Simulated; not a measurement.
**C2H6AlCl: geometry relaxation (part 1 of 2)**

C2H6AlCl, computed with RKS PBE0-D4/def2-TZVP.

Figures and captions count atoms from 1; the log counts them from 0 in places.

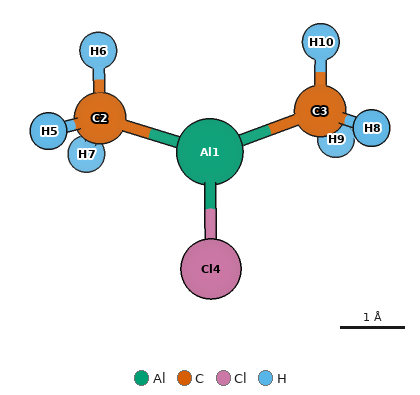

The starting structure (ball-and-stick view, seen at a tilt; atoms are numbered from 1 in the order of the input). Sticks mark near contacts.

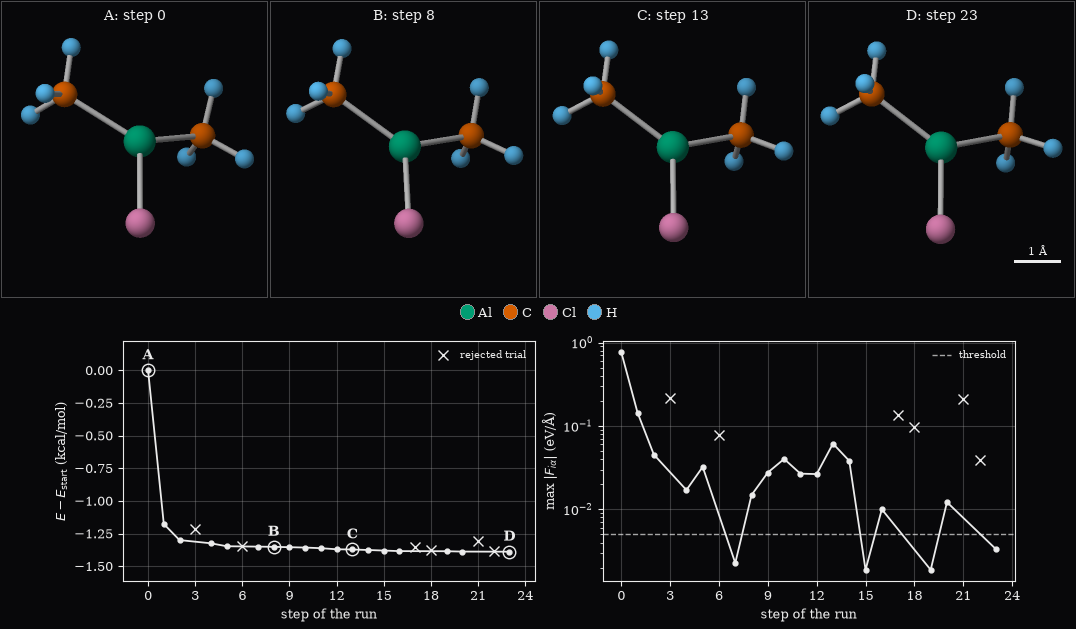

Frames of the relaxation (ball-and-stick view, seen at a tilt) above the curves, on which the letters mark them (the first geometry is step 0 here and step 1 in the log).

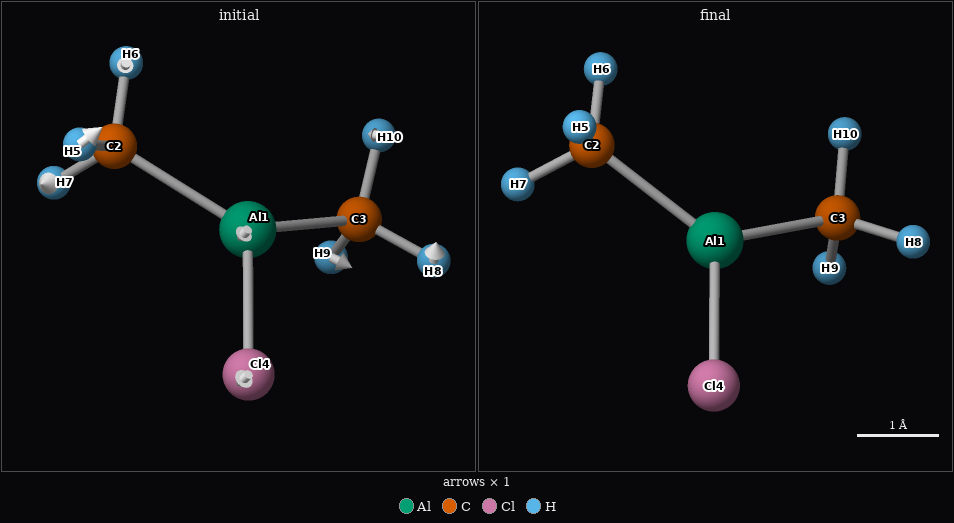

Before (left) and after (right) the relaxation, at one scale (ball-and-stick view, seen at a tilt). The white arrows give the displacements, at true length. The largest moves after the best rigid fit, 0.36 Å, are those of H5 and H7. Largest moves by element: H 0.36 Å, Cl 0.30 Å, Al 0.25 Å, C 0.03 Å. Among the contacts that change: Al1–Cl4 2.141 → 2.114 Å, Al1–C2 1.948 → 1.942 Å. Over 23 geometry steps the energy falls by 1.39 kcal/mol. The largest force component goes from 0.77 to 0.0033 eV/Å. The line search rejected the trial steps at points 3, 6, 17, 18, 21, 22 (counted from 0) and went back. (Atoms are counted from 1 in the order of the input.)

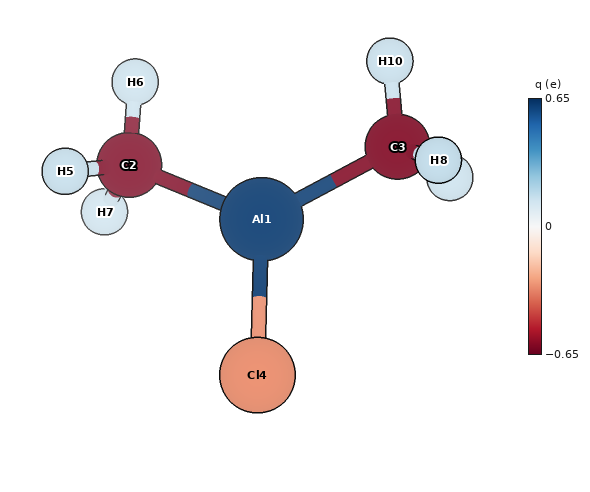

Mulliken charges, as the colour of each atom (ball-and-stick view, seen at a tilt; atoms are numbered from 1 in the order of the input; Mulliken charges depend strongly on the basis). By element: Al +0.62, C −0.60, Cl −0.29 and H +0.14 to +0.15 e.

The input that produced these results follows, with the program's output.

### Input file
```yaml
crystal:
  periodic: [false, false, false]
  atoms:
    - {symbol: Al, position_ang: [-1.440266, 1.384074, 0.538020]}
    - {symbol: C, position_ang: [-0.486116, 2.743160, 1.555685]}
    - {symbol: C, position_ang: [-2.175869, 1.606413, -1.252517]}
    - {symbol: Cl, position_ang: [-2.256631, -0.229476, 1.685047]}
    - {symbol: H, position_ang: [0.122010, 2.300142, 2.348586]}
    - {symbol: H, position_ang: [0.166225, 3.350238, 0.921627]}
    - {symbol: H, position_ang: [-1.196779, 3.423614, 2.037411]}
    - {symbol: H, position_ang: [-2.475738, 0.657114, -1.703353]}
    - {symbol: H, position_ang: [-3.070642, 2.237463, -1.214529]}
    - {symbol: H, position_ang: [-1.466585, 2.095829, -1.926335]}
basis:
  gaussian: {orbitals: def2-TZVP}
hamiltonian: {xc: pbe0, dispersion: d4}
relax: {f_tol: 0.005, max_steps: 200}
```

Launched with:
```bash
dft run in.yaml --threads 5 --pin off --events-out ev --progress --plain --max-ram 66560MiB --backend cuda --devices 0, --max-vram 37GiB
```

### Output
```
Functional definition: PBE0
  name "PBE0"
  cite "Adamo & Barone, J. Chem. Phys. 110, 6158 (1999) doi:10.1063/1.478522"
  cite "Perdew, Burke & Ernzerhof, Phys. Rev. Lett. 77, 3865 (1996) doi:10.1103/PhysRevLett.77.3865"
  parent pbe
  parameter a = 0.25
  parameter kappa = 0.804
  parameter beta = 0.06672455060314922
  exchange = (1 - a)*pbe_x(kappa = kappa, mu = beta*pi^2/3) + a*exact_x
  correlation = pbe_c(beta = beta)
1171 factors; their error is unknown
mean field evaluation 1: about -21274.2691 eV, gradient 7.0e1 eV
mean field evaluation 2: about -21270.7378 eV, gradient 7.4e1 eV
mean field evaluation 4: about -21285.3340 eV, gradient 2.9e0 eV
mean field evaluation 8: about -21285.3530 eV, gradient 2.0e-2 eV
mean field evaluation 16: about -21285.3946 eV, gradient 4.7e-5 eV
mean field -21285.39462868 eV, -782.2238248453 hartree, gradient 4.7e-5 eV, S^2 0.000000; 0 other end points of the search recorded, 0 dependent functions left out
the calculation of the forces begins
reference -21285.39466149 eV, -782.2238260510 hartree; 24, 24 occupied and 148, 148 virtual orbitals, 1171 factors
relax step   1: F+E_penalty+E_count = -21285.54712218 eV  Δ(F+E_penalty+E_count) = +0.000e0 eV  max|allowed force component| = 7.667e-1 eV/Å  Δτ_max = 0.0000 Å  (26 SCF iters, accepted)
these checks for a lower state are left out or cut short: starts, cluster_reference, orbital_swaps, neighbouring_geometries, increment
1171 factors; their error is unknown
mean field -21285.44594364 eV, -782.2257106353 hartree, gradient 9.1e-6 eV, S^2 0.000000; 0 other end points of the search recorded, 0 dependent functions left out
[... from here on the field's lines of each further geometry are left out, up to the last ...]
relax step   2: F+E_penalty+E_count = -21285.59813410 eV  Δ(F+E_penalty+E_count) = -5.101e-2 eV  max|allowed force component| = 1.440e-1 eV/Å  Δτ_max = 0.1313 Å  (29 SCF iters, accepted)
relax step   3: F+E_penalty+E_count = -21285.60348330 eV  Δ(F+E_penalty+E_count) = -5.349e-3 eV  max|allowed force component| = 4.536e-2 eV/Å  Δτ_max = 0.0259 Å  (29 SCF iters, accepted)
relax step   4: F+E_penalty+E_count = -21285.59993360 eV  Δ(F+E_penalty+E_count) = +3.550e-3 eV  max|allowed force component| = 2.174e-1 eV/Å  Δτ_max = 0.0183 Å  (29 SCF iters, rejected (line search))
relax step   5: F+E_penalty+E_count = -21285.60455616 eV  Δ(F+E_penalty+E_count) = -1.073e-3 eV  max|allowed force component| = 1.706e-2 eV/Å  Δτ_max = 0.0089 Å  (29 SCF iters, accepted)
relax step   6: F+E_penalty+E_count = -21285.60553227 eV  Δ(F+E_penalty+E_count) = -9.761e-4 eV  max|allowed force component| = 3.230e-2 eV/Å  Δτ_max = 0.0253 Å  (29 SCF iters, accepted)
relax step   7: F+E_penalty+E_count = -21285.60550871 eV  Δ(F+E_penalty+E_count) = +2.355e-5 eV  max|allowed force component| = 7.851e-2 eV/Å  Δτ_max = 0.0183 Å  (29 SCF iters, rejected (line search))
relax step   8: F+E_penalty+E_count = -21285.60566016 eV  Δ(F+E_penalty+E_count) = -1.279e-4 eV  max|allowed force component| = 2.275e-3 eV/Å  Δτ_max = 0.0089 Å  (30 SCF iters, accepted)
relax step   9: F+E_penalty+E_count = -21285.60573521 eV  Δ(F+E_penalty+E_count) = -7.504e-5 eV  max|allowed force component| = 1.486e-2 eV/Å  Δτ_max = 0.0142 Å  (29 SCF iters, accepted)
relax step  10: F+E_penalty+E_count = -21285.60584902 eV  Δ(F+E_penalty+E_count) = -1.138e-4 eV  max|allowed force component| = 2.766e-2 eV/Å  Δτ_max = 0.0391 Å  (29 SCF iters, accepted)
relax step  11: F+E_penalty+E_count = -21285.60597245 eV  Δ(F+E_penalty+E_count) = -1.234e-4 eV  max|allowed force component| = 4.022e-2 eV/Å  Δτ_max = 0.0365 Å  (28 SCF iters, accepted)
relax step  12: F+E_penalty+E_count = -21285.60618107 eV  Δ(F+E_penalty+E_count) = -2.086e-4 eV  max|allowed force component| = 2.680e-2 eV/Å  Δτ_max = 0.0122 Å  (29 SCF iters, accepted)
relax step  13: F+E_penalty+E_count = -21285.60653980 eV  Δ(F+E_penalty+E_count) = -3.587e-4 eV  max|allowed force component| = 2.649e-2 eV/Å  Δτ_max = 0.0525 Å  (28 SCF iters, accepted)
relax step  14: F+E_penalty+E_count = -21285.60661226 eV  Δ(F+E_penalty+E_count) = -7.246e-5 eV  max|allowed force component| = 6.143e-2 eV/Å  Δτ_max = 0.0567 Å  (29 SCF iters, accepted)
relax step  15: F+E_penalty+E_count = -21285.60677968 eV  Δ(F+E_penalty+E_count) = -1.674e-4 eV  max|allowed force component| = 3.812e-2 eV/Å  Δτ_max = 0.0060 Å  (31 SCF iters, accepted)
relax step  16: F+E_penalty+E_count = -21285.60696471 eV  Δ(F+E_penalty+E_count) = -1.850e-4 eV  max|allowed force component| = 1.884e-3 eV/Å  Δτ_max = 0.0112 Å  (30 SCF iters, accepted)
relax step  17: F+E_penalty+E_count = -21285.60715329 eV  Δ(F+E_penalty+E_count) = -1.886e-4 eV  max|allowed force component| = 1.002e-2 eV/Å  Δτ_max = 0.0441 Å  (28 SCF iters, accepted)
relax step  18: F+E_penalty+E_count = -21285.60579907 eV  Δ(F+E_penalty+E_count) = +1.354e-3 eV  max|allowed force component| = 1.342e-1 eV/Å  Δτ_max = 0.1081 Å  (28 SCF iters, rejected (line search))
relax step  19: F+E_penalty+E_count = -21285.60666106 eV  Δ(F+E_penalty+E_count) = +4.922e-4 eV  max|allowed force component| = 9.685e-2 eV/Å  Δτ_max = 0.0069 Å  (31 SCF iters, rejected (line search))
relax step  20: F+E_penalty+E_count = -21285.60718662 eV  Δ(F+E_penalty+E_count) = -3.333e-5 eV  max|allowed force component| = 1.885e-3 eV/Å  Δτ_max = 0.0033 Å  (31 SCF iters, accepted)
relax step  21: F+E_penalty+E_count = -21285.60730645 eV  Δ(F+E_penalty+E_count) = -1.198e-4 eV  max|allowed force component| = 1.220e-2 eV/Å  Δτ_max = 0.0331 Å  (28 SCF iters, accepted)
relax step  22: F+E_penalty+E_count = -21285.60382918 eV  Δ(F+E_penalty+E_count) = +3.477e-3 eV  max|allowed force component| = 2.119e-1 eV/Å  Δτ_max = 0.1463 Å  (28 SCF iters, rejected (line search))
relax step  23: F+E_penalty+E_count = -21285.60712606 eV  Δ(F+E_penalty+E_count) = +1.804e-4 eV  max|allowed force component| = 3.872e-2 eV/Å  Δτ_max = 0.0114 Å  (29 SCF iters, rejected (line search))
the calculation of the forces begins
reference -21285.45464332 eV, -782.2260303428 hartree; 24, 24 occupied and 148, 148 virtual orbitals, 1171 factors
relax step  24: F+E_penalty+E_count = -21285.60734385 eV  Δ(F+E_penalty+E_count) = -3.741e-5 eV  max|allowed force component| = 3.346e-3 eV/Å  Δτ_max = 0.0054 Å  (31 SCF iters, accepted)
1171 factors; their error is unknown
mean field evaluation 192: about -21285.4546 eV, gradient 7.3e-3 eV
mean field -21285.45461058 eV, -782.2260291394 hartree, gradient 1.7e-5 eV, S^2 0.000000; 1 other end points of the search recorded, 0 dependent functions left out
the calculation of the forces begins
reference -21285.45464332 eV, -782.2260303428 hartree; 24, 24 occupied and 148, 148 virtual orbitals, 1171 factors
Total energy: -21285.60737660 eV, -782.2316431871 hartree
Atom 0 at    -1.646618     1.514388     0.607668 Å, force    -0.000542    -0.000281    -0.000479 eV/Å
Atom 1 at    -0.469453     2.737263     1.551284 Å, force    -0.001003    -0.001876    -0.002169 eV/Å
Atom 2 at    -2.152187     1.593634    -1.265817 Å, force     0.001967     0.000805     0.002435 eV/Å
Atom 3 at    -2.491091    -0.049533     1.752584 Å, force    -0.000520     0.000924    -0.000154 eV/Å
Atom 4 at     0.324114     2.191807     2.070573 Å, force     0.002628    -0.001598     0.000662 eV/Å
Atom 5 at    -0.003718     3.469591     0.887578 Å, force     0.000632     0.001674    -0.001084 eV/Å
Atom 6 at    -1.023827     3.284368     2.320585 Å, force    -0.001564     0.001559     0.002859 eV/Å
Atom 7 at    -2.166530     0.598152    -1.717271 Å, force     0.000856    -0.002839    -0.000984 eV/Å
Atom 8 at    -3.165509     1.997561    -1.365891 Å, force    -0.003346     0.000410    -0.000329 eV/Å
Atom 9 at    -1.485572     2.231341    -1.851649 Å, force     0.000891     0.001221    -0.000757 eV/Å
Dipole moment:     0.171024     0.318608    -0.232662 e Å
```

### Trajectory as extended XYZ (Å, eV, eV/Å), 24 frames, from step=1 to step=24
```
10
Properties=species:S:1:pos:R:3:forces:R:3 step=1 energy=-21285.54712
Al   -1.4403    1.3841    0.5380   -0.7667   0.1080   0.3823
C    -0.4861    2.7432    1.5557    0.2729  -0.1605  -0.1282
C    -2.1759    1.6064   -1.2525    0.2687  -0.1571  -0.1026
Cl   -2.2566   -0.2295    1.6850    0.2746   0.1801  -0.2320
H     0.1220    2.3001    2.3486   -0.0005   0.0329   0.0099
H     0.1662    3.3502    0.9216    0.0033   0.0229   0.0281
H    -1.1968    3.4236    2.0374   -0.0665  -0.0687  -0.0468
H    -2.4757    0.6571   -1.7034    0.0188   0.0060   0.0158
H    -3.0706    2.2375   -1.2145    0.0291   0.0214   0.1068
H    -1.4666    2.0958   -1.9263   -0.0338   0.0150  -0.0333
10
Properties=species:S:1:pos:R:3:forces:R:3 step=2 energy=-21285.59813
Al   -1.5521    1.4369    0.5820    0.0064  -0.0800   0.0281
C    -0.4764    2.7403    1.5533   -0.0157  -0.0873  -0.0650
C    -2.1700    1.6046   -1.2590    0.0553  -0.0372   0.0647
Cl   -2.2577   -0.2353    1.6899    0.0725   0.1440  -0.1038
H     0.1545    2.2831    2.3206   -0.0543  -0.0049  -0.0262
H     0.1561    3.3509    0.9024   -0.0515  -0.0265  -0.0006
H    -1.1675    3.4180    2.0670    0.0326   0.0521   0.0447
H    -2.4237    0.6429   -1.7135    0.0027   0.0392   0.0559
H    -3.0856    2.2073   -1.2419   -0.0274   0.0058  -0.0673
H    -1.4579    2.1199   -1.9111   -0.0205  -0.0052   0.0696
10
Properties=species:S:1:pos:R:3:forces:R:3 step=3 energy=-21285.60348
Al   -1.5660    1.4454    0.5868    0.0217   0.0055  -0.0127
C    -0.4812    2.7397    1.5525   -0.0425  -0.0248  -0.0217
C    -2.1723    1.6064   -1.2546   -0.0050   0.0042   0.0454
Cl   -2.2561   -0.2260    1.6844    0.0139   0.0150  -0.0156
H     0.1571    2.2695    2.3047   -0.0202  -0.0038  -0.0114
H     0.1444    3.3462    0.8923   -0.0169  -0.0075  -0.0009
H    -1.1518    3.4246    2.0857    0.0398   0.0105   0.0103
H    -2.4051    0.6385   -1.7051    0.0025   0.0169   0.0223
H    -3.0963    2.1979   -1.2635    0.0127  -0.0153  -0.0404
H    -1.4531    2.1264   -1.8935   -0.0061  -0.0007   0.0246
10
Properties=species:S:1:pos:R:3:forces:R:3 step=4 energy=-21285.59993 accepted=F
Al   -1.5705    1.4437    0.5905    0.0011  -0.0378   0.0012
C    -0.4870    2.7352    1.5479    0.1032   0.0072   0.0031
C    -2.1711    1.6068   -1.2464    0.0743  -0.0284  -0.0507
Cl   -2.2436   -0.2386    1.6811    0.0104   0.0149  -0.0116
H     0.1444    2.2774    2.3111    0.0524  -0.0822  -0.0157
H     0.1416    3.3426    0.8928    0.0300  -0.0379  -0.0561
H    -1.1356    3.4311    2.0803   -0.1815   0.1319   0.0875
H    -2.4184    0.6481   -1.7015    0.0490  -0.1145  -0.0093
H    -3.0855    2.1978   -1.2780   -0.2174   0.1607   0.0421
H    -1.4547    2.1244   -1.8882    0.0785  -0.0138   0.0093
10
Properties=species:S:1:pos:R:3:forces:R:3 step=5 energy=-21285.60456
Al   -1.5687    1.4473    0.5877   -0.0046   0.0075  -0.0002
C    -0.4845    2.7394    1.5514   -0.0116   0.0031   0.0018
C    -2.1733    1.6078   -1.2515   -0.0094   0.0057   0.0072
Cl   -2.2524   -0.2269    1.6823    0.0078  -0.0043  -0.0035
H     0.1543    2.2659    2.3008   -0.0038  -0.0088  -0.0074
H     0.1412    3.3436    0.8896   -0.0042  -0.0059  -0.0064
H    -1.1454    3.4289    2.0896    0.0138   0.0072   0.0061
H    -2.4025    0.6388   -1.7004    0.0064  -0.0019   0.0086
H    -3.0977    2.1971   -1.2723   -0.0002  -0.0022  -0.0171
H    -1.4514    2.1267   -1.8876    0.0058  -0.0003   0.0107
```
